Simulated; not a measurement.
# TiSi+ (doublet): inputs that go wrong

2 inputs are run for TiSi+ (doublet) as typed; the log has to tell whether the result can be used and what must change.

Computed with an electronic-structure code, Gaussian basis. Level: the settings change from run to run.

15 further runs of the same task are left out: 6 for a known fault of the program, 4 that didn't finish, 5 set aside as unsound or not needed.

## 1. What is computed

The geometry is a PBE0/def2-TZVP stationary point (not a proven minimum) of the parent state, kept for this charge and spin.

2 atoms, charge 1, spin multiplicity 2.

Atoms are counted from 1 here; the program's logs count them from 0.

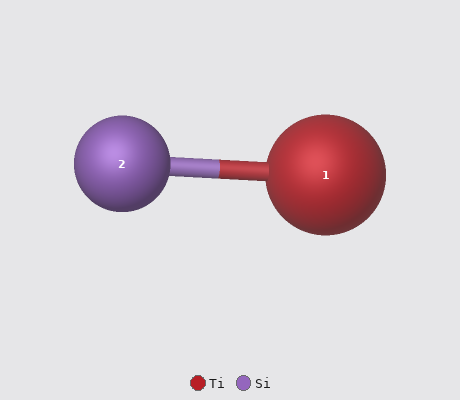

The structure; titanium red, silicon purple; atoms are numbered from 1 in the order of the file.

## 2. Try 1

The input, in.yaml:

```yaml
crystal:
  periodic: [false, false, false]
  atoms:
    - {symbol: Ti, position_ang: [0.000000, 0.000000, 0.000000]}
    - {symbol: Si, position_ang: [0.000000, 0.000000, 2.187442]}
basis:
  gaussian: {orbitals: def2-SVPD}
total_charge: 1
magnetization: {spin_polarized: false, initial_magnetization: 1}
correlation: {method: mp2, frozen_orbitals: {Ti: 20}}
```

Run with:

```sh
$ dft run in.yaml --threads 1 --pin off --events-out ev --progress --plain --max-ram 2393MiB
```

Log:

```text
Functional definition: HF
  name "HF"
  cite "Fock, Z. Phys. 61, 126 (1930) doi:10.1007/BF01340294"
  parent pbe
  exchange = exact_x
  correlation = 0
Error: "frozen_orbitals" has no count for Si
```

Run time: 0.03 s. Hardware: 1 thread of Arm Neoverse V1, shared host.

What is wrong: The run was refused. The frozen-orbital counts are incomplete or too large. To mend it, leave frozen_orbitals out, or give each element a count that its core has.

## 3. Try 2

The input, in.yaml:

```yaml
crystal:
  periodic: [false, false, false]
  atoms:
    - {symbol: Ti, position_ang: [0.000000, 0.000000, 0.000000]}
    - {symbol: Si, position_ang: [0.000000, 0.000000, 2.187442]}
basis:
  gaussian: {orbitals: def2-SVP}
total_charge: 1
magnetization: {spin_polarized: false, initial_magnetization: 1}
correlation: {method: mp2, frozen_orbitals: {Ti: 9}}
output: {forces: true}
```

Launched as before.

Log:

```text
Functional definition: HF
  name "HF"
  cite "Fock, Z. Phys. 61, 126 (1930) doi:10.1007/BF01340294"
  parent pbe
  exchange = exact_x
  correlation = 0
Error: "frozen_orbitals" has no count for Si
```

Run time: 0.03 s. Hardware: 1 thread of Arm Neoverse V1, shared host.

What is wrong: The run was refused. The frozen-orbital counts are incomplete or too large. Cure: leave frozen_orbitals out, or give each element a count that its core has.

## 4. How the runs ended

```csv
try,level,ended,cause,time
1,MP2 on ROHF/def2-SVPD,refused,the frozen-orbital counts are incomplete or too large,0.03 s
2,MP2 on ROHF/def2-SVP,refused,the frozen-orbital counts are incomplete or too large,0.03 s
```

2 refused.
